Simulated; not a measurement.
**Geometry relaxation of CH₆OSi**

- system: CH₆OSi
- method: RKS PBE0-D4/def2-TZVP

Figures and captions count atoms from 1; the log counts them from 0 in places.

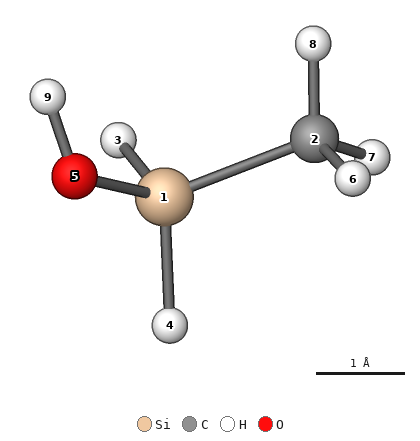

**Figure 1.** The input geometry (ball-and-stick view, seen at a tilt; atoms are numbered from 1 in the order of the input).

## Summary

- outcome: converged
- total energy: −11055.6653 eV
- mean-field energy: −11055.5560 eV
- dispersion energy: −0.1093 eV
- SCF solution under orbital rotations: stable
- largest force (length of the vector) at the end: under 0.001 eV/Å
- dipole moment: 1.71 D
- hardware: 4 threads of Arm Neoverse V1, 23 GiB of memory available, shared host
- wall time: 10 s (CPU time 36 s)
- peak memory: 0.53 GiB

## Input
```yaml
crystal:
  periodic: [false, false, false]
  atoms:
    - {symbol: Si, position_ang: [-0.964515, 0.057180, 0.789109]}
    - {symbol: C, position_ang: [0.035550, -1.505206, 1.003017]}
    - {symbol: H, position_ang: [-1.878034, -0.133470, -0.380529]}
    - {symbol: H, position_ang: [-1.790374, 0.295583, 2.000927]}
    - {symbol: O, position_ang: [-0.034562, 1.391887, 0.592506]}
    - {symbol: H, position_ang: [0.710202, -1.422342, 1.858538]}
    - {symbol: H, position_ang: [-0.623830, -2.361876, 1.170468]}
    - {symbol: H, position_ang: [0.637345, -1.715488, 0.114712]}
    - {symbol: H, position_ang: [0.421087, 1.485970, -0.257934]}
basis:
  gaussian: {orbitals: def2-TZVP}
hamiltonian: {xc: pbe0, dispersion: d4}
relax: {f_tol: 0.005, max_steps: 200}
```

Command:
```bash
dft run in.yaml --threads 4 --pin off --events-out ev --progress --plain --max-ram 9574MiB
```

## The program's output
```
Functional definition: PBE0
  name "PBE0"
  cite "Adamo & Barone, J. Chem. Phys. 110, 6158 (1999) doi:10.1063/1.478522"
  cite "Perdew, Burke & Ernzerhof, Phys. Rev. Lett. 77, 3865 (1996) doi:10.1103/PhysRevLett.77.3865"
  parent pbe
  parameter a = 0.25
  parameter kappa = 0.804
  parameter beta = 0.06672455060314922
  exchange = (1 - a)*pbe_x(kappa = kappa, mu = beta*pi^2/3) + a*exact_x
  correlation = pbe_c(beta = beta)
863 factors; their error is unknown
mean field evaluation 1: about -11047.2429 eV, gradient 6.7e1 eV
mean field evaluation 2: about -11040.1257 eV, gradient 8.9e1 eV
mean field evaluation 4: about -11055.4789 eV, gradient 4.0e0 eV
mean field evaluation 8: about -11055.5467 eV, gradient 3.7e-2 eV
mean field -11055.54673068 eV, -406.2838486336 hartree, gradient 1.1e-5 eV, S^2 0.000000; 0 other end points of the search recorded, 0 dependent functions left out
the calculation of the forces begins
reference -11055.54675946 eV, -406.2838496912 hartree; 17, 17 occupied and 118, 118 virtual orbitals, 863 factors
relax step   1: F+E_penalty+E_count = -11055.65612463 eV  Δ(F+E_penalty+E_count) = +0.000e0 eV  max|allowed force component| = 5.926e-1 eV/Å  Δτ_max = 0.0000 Å  (24 SCF iters, accepted)
these checks for a lower state are left out or cut short: starts, cluster_reference, orbital_swaps, neighbouring_geometries, increment
863 factors; their error is unknown
mean field evaluation 16: about -11055.5194 eV, gradient 9.3e-1 eV
mean field -11055.55420290 eV, -406.2841232327 hartree, gradient 9.5e-6 eV, S^2 0.000000; 0 other end points of the search recorded, 0 dependent functions left out
the calculation of the forces begins
reference -11055.55423165 eV, -406.2841242893 hartree; 17, 17 occupied and 118, 118 virtual orbitals, 863 factors
relax step   2: F+E_penalty+E_count = -11055.66356245 eV  Δ(F+E_penalty+E_count) = -7.438e-3 eV  max|allowed force component| = 2.581e-1 eV/Å  Δτ_max = 0.0114 Å  (30 SCF iters, accepted)
these checks for a lower state are left out or cut short: starts, cluster_reference, orbital_swaps, neighbouring_geometries, increment
863 factors; their error is unknown
mean field -11055.55584993 eV, -406.2841837599 hartree, gradient 9.7e-6 eV, S^2 0.000000; 0 other end points of the search recorded, 0 dependent functions left out
the calculation of the forces begins
reference -11055.55587868 eV, -406.2841848166 hartree; 17, 17 occupied and 118, 118 virtual orbitals, 863 factors
relax step   3: F+E_penalty+E_count = -11055.66513504 eV  Δ(F+E_penalty+E_count) = -1.573e-3 eV  max|allowed force component| = 2.474e-2 eV/Å  Δτ_max = 0.0077 Å  (31 SCF iters, accepted)
these checks for a lower state are left out or cut short: starts, cluster_reference, orbital_swaps, neighbouring_geometries, increment
863 factors; their error is unknown
mean field evaluation 32: about -11055.5558 eV, gradient 2.7e-1 eV
mean field -11055.55590198 eV, -406.2841856728 hartree, gradient 9.6e-6 eV, S^2 0.000000; 0 other end points of the search recorded, 0 dependent functions left out
the calculation of the forces begins
reference -11055.55593074 eV, -406.2841867296 hartree; 17, 17 occupied and 118, 118 virtual orbitals, 863 factors
relax step   4: F+E_penalty+E_count = -11055.66519649 eV  Δ(F+E_penalty+E_count) = -6.145e-5 eV  max|allowed force component| = 1.812e-2 eV/Å  Δτ_max = 0.0028 Å  (31 SCF iters, accepted)
these checks for a lower state are left out or cut short: starts, cluster_reference, orbital_swaps, neighbouring_geometries, increment
863 factors; their error is unknown
mean field -11055.55591786 eV, -406.2841862566 hartree, gradient 9.6e-6 eV, S^2 0.000000; 0 other end points of the search recorded, 0 dependent functions left out
the calculation of the forces begins
reference -11055.55594661 eV, -406.2841873130 hartree; 17, 17 occupied and 118, 118 virtual orbitals, 863 factors
relax step   5: F+E_penalty+E_count = -11055.66521735 eV  Δ(F+E_penalty+E_count) = -2.086e-5 eV  max|allowed force component| = 3.947e-2 eV/Å  Δτ_max = 0.0058 Å  (30 SCF iters, accepted)
these checks for a lower state are left out or cut short: starts, cluster_reference, orbital_swaps, neighbouring_geometries, increment
863 factors; their error is unknown
mean field -11055.55595440 eV, -406.2841875994 hartree, gradient 9.5e-6 eV, S^2 0.000000; 0 other end points of the search recorded, 0 dependent functions left out
the calculation of the forces begins
reference -11055.55598315 eV, -406.2841886558 hartree; 17, 17 occupied and 118, 118 virtual orbitals, 863 factors
relax step   6: F+E_penalty+E_count = -11055.66526699 eV  Δ(F+E_penalty+E_count) = -4.965e-5 eV  max|allowed force component| = 1.196e-2 eV/Å  Δτ_max = 0.0062 Å  (30 SCF iters, accepted)
these checks for a lower state are left out or cut short: starts, cluster_reference, orbital_swaps, neighbouring_geometries, increment
863 factors; their error is unknown
mean field -11055.55595841 eV, -406.2841877466 hartree, gradient 9.5e-6 eV, S^2 0.000000; 0 other end points of the search recorded, 0 dependent functions left out
the calculation of the forces begins
reference -11055.55598715 eV, -406.2841888027 hartree; 17, 17 occupied and 118, 118 virtual orbitals, 863 factors
relax step   7: F+E_penalty+E_count = -11055.66527402 eV  Δ(F+E_penalty+E_count) = -7.028e-6 eV  max|allowed force component| = 1.275e-2 eV/Å  Δτ_max = 0.0057 Å  (30 SCF iters, accepted)
these checks for a lower state are left out or cut short: starts, cluster_reference, orbital_swaps, neighbouring_geometries, increment
863 factors; their error is unknown
mean field -11055.55596527 eV, -406.2841879987 hartree, gradient 8.8e-6 eV, S^2 0.000000; 0 other end points of the search recorded, 0 dependent functions left out
the calculation of the forces begins
reference -11055.55599401 eV, -406.2841890549 hartree; 17, 17 occupied and 118, 118 virtual orbitals, 863 factors
relax step   8: F+E_penalty+E_count = -11055.66528109 eV  Δ(F+E_penalty+E_count) = -7.067e-6 eV  max|allowed force component| = 4.421e-4 eV/Å  Δτ_max = 0.0019 Å  (21 SCF iters, accepted)
863 factors; their error is unknown
mean field evaluation 64: about -11055.5226 eV, gradient 2.6e-1 eV
```

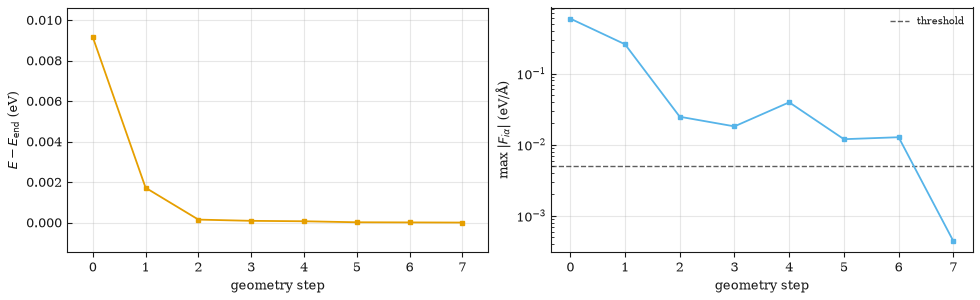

**Figure 2.** Progress of the relaxation, step by step (the first geometry is step 0 here and step 1 in the log).

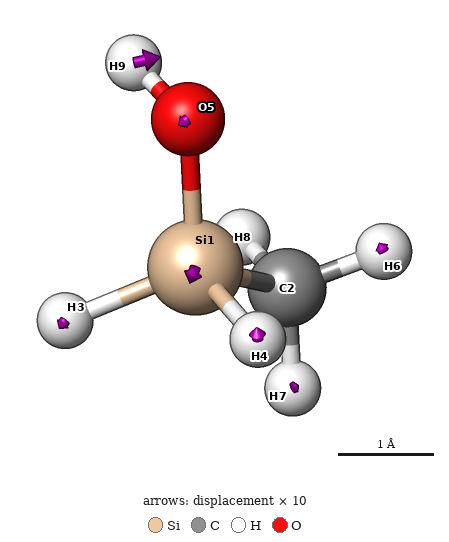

**Figure 3.** The starting structure with the displacements as pink arrows, magnified 10 times (ball-and-stick view, seen at a tilt). The two geometries are laid on each other by the best rigid fit. H9 moves most after the best rigid fit: 0.030 Å. By element the largest moves are H 0.030 Å, Si 0.020 Å, O 0.013 Å, C 0.003 Å. Among the contacts that change: Si1–O5 1.639 → 1.652 Å, O5–H9 0.969 → 0.957 Å, Si1–C2 1.867 → 1.863 Å, Si1–H3 1.496 → 1.492 Å. After 7 geometry steps the energy has fallen by 0.009 eV. The largest force component goes from 0.59 to 0.00044 eV/Å. (Atoms are counted from 1 in the order of the input.)

```
mean field -11055.55596527 eV, -406.2841879987 hartree, gradient 1.2e-5 eV, S^2 0.000000; 1 other end points of the search recorded, 0 dependent functions left out
the calculation of the forces begins
reference -11055.55599401 eV, -406.2841890549 hartree; 17, 17 occupied and 118, 118 virtual orbitals, 863 factors
Total energy: -11055.66530983 eV, -406.2882063371 hartree
Atom 0 at    -0.977662     0.043049     0.784775 Å, force    -0.000288     0.000019     0.000025 eV/Å
Atom 1 at     0.037310    -1.504428     1.000114 Å, force    -0.000167     0.000406     0.000044 eV/Å
Atom 2 at    -1.889107    -0.134951    -0.383197 Å, force    -0.000123     0.000074    -0.000121 eV/Å
Atom 3 at    -1.784661     0.310157     2.000565 Å, force     0.000169     0.000075    -0.000107 eV/Å
Atom 4 at    -0.045343     1.391668     0.585598 Å, force    -0.000044     0.000413     0.000073 eV/Å
Atom 5 at     0.713693    -1.413316     1.853206 Å, force     0.000109    -0.000143     0.000095 eV/Å
Atom 6 at    -0.616977    -2.363660     1.174240 Å, force     0.000213    -0.000056    -0.000023 eV/Å
Atom 7 at     0.635736    -1.717412     0.110383 Å, force     0.000176    -0.000345    -0.000175 eV/Å
Atom 8 at     0.439878     1.481131    -0.234870 Å, force    -0.000044    -0.000442     0.000188 eV/Å
Dipole moment:     0.177473    -0.205068    -0.230554 e Å
```

## Trajectory as extended XYZ (Å, eV, eV/Å), 8 frames, from step=1 to step=8
```
9
Properties=species:S:1:pos:R:3:forces:R:3 step=1 energy=-11055.65612
Si   -0.9645    0.0572    0.7891   -0.3409  -0.5325   0.0473
C     0.0355   -1.5052    1.0030    0.0315   0.0853  -0.0055
H    -1.8780   -0.1335   -0.3805    0.0493   0.0574   0.0244
H    -1.7904    0.2956    2.0009    0.0526   0.0648  -0.0161
O    -0.0346    1.3919    0.5925    0.4809   0.3481  -0.5926
H     0.7102   -1.4223    1.8585    0.0025  -0.0096   0.0021
H    -0.6238   -2.3619    1.1705   -0.0116   0.0229  -0.0059
H     0.6373   -1.7155    0.1147    0.0003  -0.0122   0.0023
H     0.4211    1.4860   -0.2579   -0.2645  -0.0241   0.5438
9
Properties=species:S:1:pos:R:3:forces:R:3 step=2 energy=-11055.66356
Si   -0.9708    0.0483    0.7863   -0.1536  -0.2581   0.0524
C     0.0387   -1.5056    1.0025   -0.0092   0.0374  -0.0119
H    -1.8798   -0.1268   -0.3863    0.0172   0.0050   0.0169
H    -1.7852    0.3057    2.0006    0.0138   0.0106  -0.0111
O    -0.0386    1.3881    0.5915    0.1987   0.1939  -0.1868
H     0.7135   -1.4213    1.8578   -0.0099   0.0055  -0.0023
H    -0.6220   -2.3605    1.1724    0.0003  -0.0101   0.0003
H     0.6392   -1.7197    0.1142   -0.0061  -0.0017   0.0023
H     0.4178    1.4839   -0.2481   -0.0510   0.0174   0.1402
9
Properties=species:S:1:pos:R:3:forces:R:3 step=3 energy=-11055.66513
Si   -0.9728    0.0442    0.7862   -0.0029  -0.0121   0.0004
C     0.0374   -1.5070    1.0017   -0.0016   0.0123   0.0007
H    -1.8802   -0.1305   -0.3855   -0.0019   0.0036   0.0011
H    -1.7839    0.3080    2.0003    0.0054   0.0037  -0.0015
O    -0.0379    1.3921    0.5891   -0.0244  -0.0240   0.0207
H     0.7120   -1.4187    1.8564    0.0015  -0.0021   0.0003
H    -0.6207   -2.3637    1.1739    0.0004   0.0006   0.0005
H     0.6371   -1.7216    0.1132   -0.0012   0.0023   0.0014
H     0.4217    1.4894   -0.2445    0.0247   0.0158  -0.0236
9
Properties=species:S:1:pos:R:3:forces:R:3 step=4 energy=-11055.66520
Si   -0.9740    0.0431    0.7853    0.0061   0.0090   0.0081
C     0.0374   -1.5066    1.0017   -0.0037   0.0013  -0.0030
H    -1.8823   -0.1300   -0.3859   -0.0006  -0.0019   0.0006
H    -1.7832    0.3084    2.0000   -0.0010   0.0004   0.0002
O    -0.0387    1.3909    0.5892   -0.0109  -0.0181  -0.0063
H     0.7125   -1.4176    1.8561   -0.0008   0.0015  -0.0003
H    -0.6198   -2.3638    1.1745    0.0016  -0.0014  -0.0001
H     0.6369   -1.7209    0.1130    0.0004  -0.0004   0.0000
H     0.4241    1.4888   -0.2432    0.0090   0.0096   0.0008
9
Properties=species:S:1:pos:R:3:forces:R:3 step=5 energy=-11055.66522
Si   -0.9751    0.0431    0.7852    0.0061   0.0088   0.0035
C     0.0374   -1.5059    1.0013    0.0007   0.0014  -0.0033
H    -1.8844   -0.1307   -0.3848   -0.0030  -0.0047  -0.0008
H    -1.7832    0.3086    2.0006   -0.0011   0.0020   0.0007
O    -0.0410    1.3911    0.5870   -0.0287  -0.0166   0.0395
H     0.7123   -1.4169    1.8559   -0.0007   0.0022  -0.0009
H    -0.6188   -2.3639    1.1737   -0.0019  -0.0036   0.0005
H     0.6371   -1.7194    0.1126    0.0004   0.0000   0.0001
H     0.4287    1.4862   -0.2408    0.0281   0.0105  -0.0393
9
Properties=species:S:1:pos:R:3:forces:R:3 step=6 energy=-11055.66527
Si   -0.9765    0.0427    0.7852    0.0032   0.0085  -0.0038
C     0.0372   -1.5052    1.0006    0.0025  -0.0030   0.0018
H    -1.8868   -0.1326   -0.3839   -0.0029  -0.0029  -0.0004
H    -1.7839    0.3098    2.0007   -0.0005  -0.0005   0.0010
O    -0.0427    1.3906    0.5864   -0.0079  -0.0024   0.0120
H     0.7125   -1.4148    1.8547    0.0003   0.0002  -0.0002
H    -0.6176   -2.3642    1.1737   -0.0016  -0.0022   0.0003
H     0.6368   -1.7183    0.1117   -0.0004   0.0008  -0.0007
H     0.4340    1.4843   -0.2383    0.0074   0.0015  -0.0100
9
Properties=species:S:1:pos:R:3:forces:R:3 step=7 energy=-11055.66527
Si   -0.9771    0.0429    0.7847   -0.0014  -0.0006   0.0033
C     0.0375   -1.5049    1.0003   -0.0087   0.0128  -0.0036
H    -1.8883   -0.1350   -0.3834   -0.0006   0.0003  -0.0012
H    -1.7843    0.3099    2.0005    0.0002  -0.0002  -0.0007
O    -0.0448    1.3915    0.5859    0.0000   0.0008   0.0000
H     0.7134   -1.4135    1.8534    0.0064  -0.0015   0.0063
H    -0.6175   -2.3633    1.1743   -0.0027  -0.0077   0.0018
H     0.6355   -1.7176    0.1106    0.0059  -0.0037  -0.0052
H     0.4385    1.4823   -0.2355    0.0010  -0.0001  -0.0008
9
Properties=species:S:1:pos:R:3:forces:R:3 step=8 energy=-11055.66528
Si   -0.9777    0.0430    0.7848   -0.0003   0.0000   0.0000
C     0.0373   -1.5044    1.0001   -0.0002   0.0004   0.0000
H    -1.8891   -0.1350   -0.3832   -0.0001   0.0001  -0.0001
H    -1.7847    0.3102    2.0006    0.0002   0.0001  -0.0001
O    -0.0453    1.3917    0.5856    0.0000   0.0004   0.0001
H     0.7137   -1.4133    1.8532    0.0001  -0.0001   0.0001
H    -0.6170   -2.3637    1.1742    0.0002  -0.0001   0.0000
H     0.6357   -1.7174    0.1104    0.0002  -0.0003  -0.0002
H     0.4399    1.4811   -0.2349    0.0000  -0.0004   0.0002
```
